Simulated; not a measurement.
# Infrared and Raman spectrum of GaP from first principles

GaP (space group R3̄m, No. 166); a = 3.794 Å and c = 18.875 Å. The modes were computed with LDA by linear response (a plane-wave cutoff of 1088 eV and 9 × 9 × 9 k-points), at the computed lattice constants. Each line is drawn with a width of 8 cm⁻¹, chosen for the plot; the lines are those of transverse modes, and the longitudinal ones of polar modes lie higher.

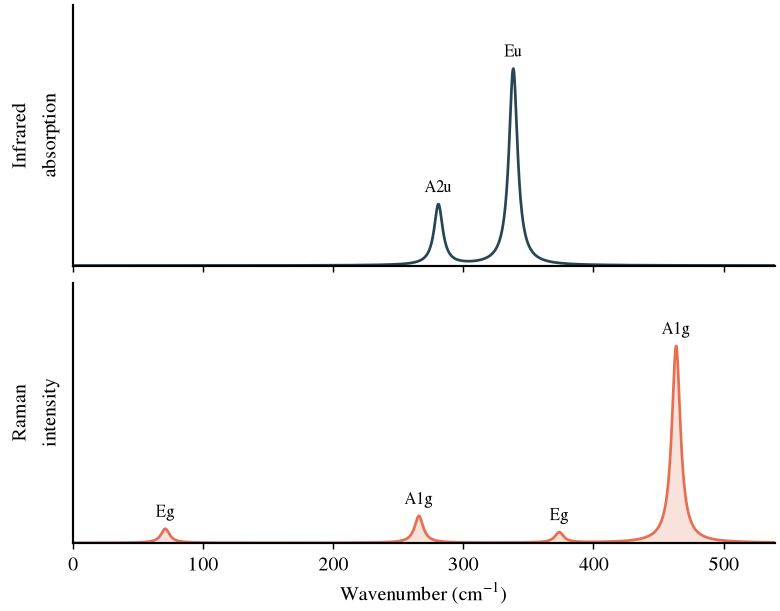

The primitive cell has four atoms, so there are 9 optical modes at the zone centre; they fall on six frequencies. The strongest infrared line is the Eu one at 338.5 cm⁻¹. The strongest Raman line is the A1g one at 463.6 cm⁻¹. The crystal has a centre of inversion, so no mode shows in both spectra.

| frequency (cm⁻¹) | modes | symmetry | infrared (strongest = 100) | Raman (strongest = 100) |
| --- | --- | --- | --- | --- |
| 71.2 | 2 | Eg | 0 | 7.2 |
| 266.0 | 1 | A1g | 0 | 14 |
| 281.0 | 1 | A2u | 31 | 0 |
| 338.5 | 2 | Eu | 100 | 0 |
| 373.8 | 2 | Eg | 0 | 5.3 |
| 463.6 | 1 | A1g | 0 | 100 |

GaP normally takes another structure (F4̄3m).

Cost of the run (DFPT phonons and Raman tensors, LDA, GaP, 4 atoms, k-mesh 9×9×9, cutoff 1088.5 eV): 57 min of wall time on 4 threads of Arm Neoverse N1, shared host.
